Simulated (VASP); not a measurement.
# Electron bands of TlBiSe₂ by LDA, PBE and r²SCAN

TlBiSe₂ in the trigonal space group R3̄m; a = 4.282 Å and c = 22.755 Å. The same cell and path were run with LDA, PBE and r²SCAN in VASP. Each set has its zero at its own valence-band top.

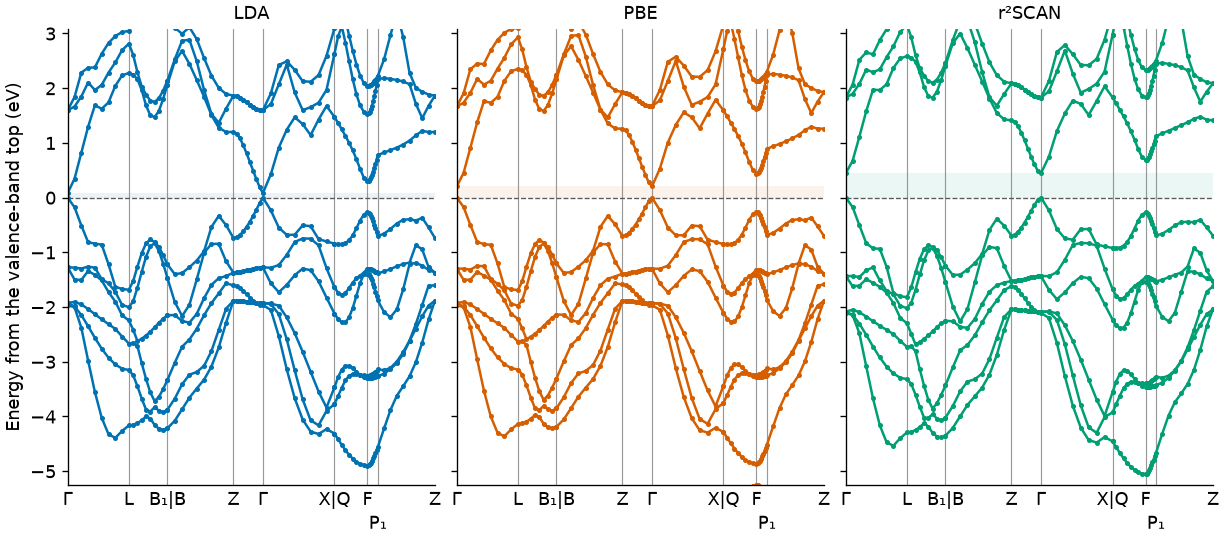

| functional | gap on the path (eV) | smallest vertical gap (eV) | valence top | conduction bottom |
| --- | --- | --- | --- | --- |
| LDA | 0.08 | 0.08 | Γ | Γ |
| PBE | 0.20 | 0.20 | Γ | Γ |
| r²SCAN | 0.45 | 0.45 | Γ | Γ |

r²SCAN gives the widest gap on this path, 0.45 eV, and LDA the narrowest, 0.08 eV: 0.37 eV apart. Both band edges stay at the same points. Spin–orbit coupling is left out; with Bi and Tl in the crystal it would split and shift some of these bands, gaps included.

Unless a measurement is named, the values are calculated.

Run times and hardware (VASP, SCF and bands, TlBiSe2, 4 atoms, k-mesh 6×6×6, cutoff 350 eV), all on 4 MPI ranks of Intel Xeon Platinum 8488C (Sapphire Rapids), shared host:

| level | wall time |
| --- | --- |
| LDA | 3.1 min |
| PBE | 3.8 min |
| r2SCAN | 15 min |
